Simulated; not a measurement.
# The band structure of BiTeI

BiTeI, trigonal, space group P3m1 (No. 156), with a = 4.396 Å and c = 7.223 Å. These bands were computed with LDA (a plane-wave cutoff of 1120 eV and 9 × 9 × 4 k-points). Dots are the computed points. Zero is the top of the valence band.

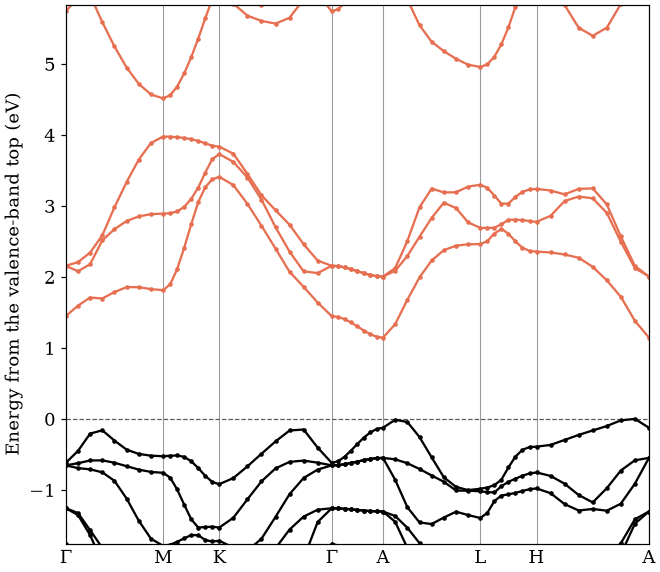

**Where on the path does the valence band peak?** Between A and H (about 12 % of the way from A). Another maximum, between A and L (about 13 % of the way from A), lies only 13 meV lower.

**Where does the lowest empty state lie?** At A.

**Is the gap on this path direct, and how large is it?** Indirect, 1.14 eV; the smallest vertical gap is 1.27 eV.

Gaps from LDA tend to fall short of measured ones, often by a third or more. The run leaves out spin–orbit coupling, which for Bi and I splits and shifts bands noticeably.

Run times and hardware (LDA, BiTeI, 3 atoms, k-mesh 9×9×4, cutoff 1120 eV), all on 4 threads of Arm Neoverse V2, shared host:

| run | dense mesh | wall time |
| --- | --- | --- |
| SCF | – | 10 s |
| SCF, dense-mesh levels and bands, from a saved state | 12×12×8 | 46 s |
